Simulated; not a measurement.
# How the lattice of BaAlSiH takes up heat

BaAlSiH in the trigonal space group P3m1, a = 4.269 Å and c = 5.007 Å. The phonons behind the curve were computed with LDA by linear response on a 3 × 3 × 2 mesh of wavevectors, at the computed lattice constants.

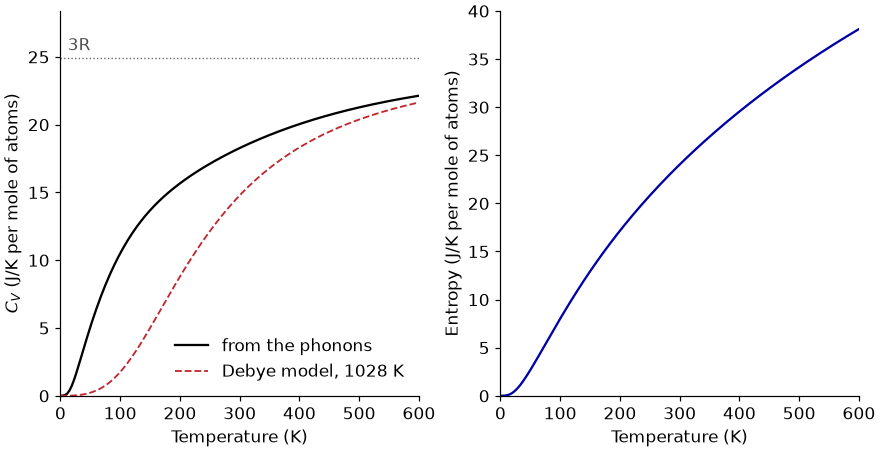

At 300 K the heat capacity is 18.3 J/K per mole of atoms, 73 % of the classical 3R = 24.9. It passes half of the classical value at 128 K. The highest phonon frequency is 1306 cm⁻¹, which corresponds to 1880 K: far below that temperature the stiffest modes are hardly excited. The dashed line is a Debye model with 1028 K, taken from the second moment of the spectrum. It departs most near 124 K, where it is 9.1 J/K lower than the sum over the computed modes. The vibrational entropy at 300 K is 23.8 J/K per mole of atoms. The calculation is harmonic and at constant volume, so a measured heat capacity at constant pressure lies somewhat higher at high temperature.

Whether BaAlSiH takes this structure at room conditions isn't tested here.

The run (DFPT phonons, LDA, BaAlSiH, 4 atoms, k-mesh 6×6×6, cutoff 420 eV, q-mesh 3×3×2) took 4.5 min on 2 threads of Intel Xeon Platinum 8124M at 3.00GHz (Skylake/Cascade Lake), shared host.
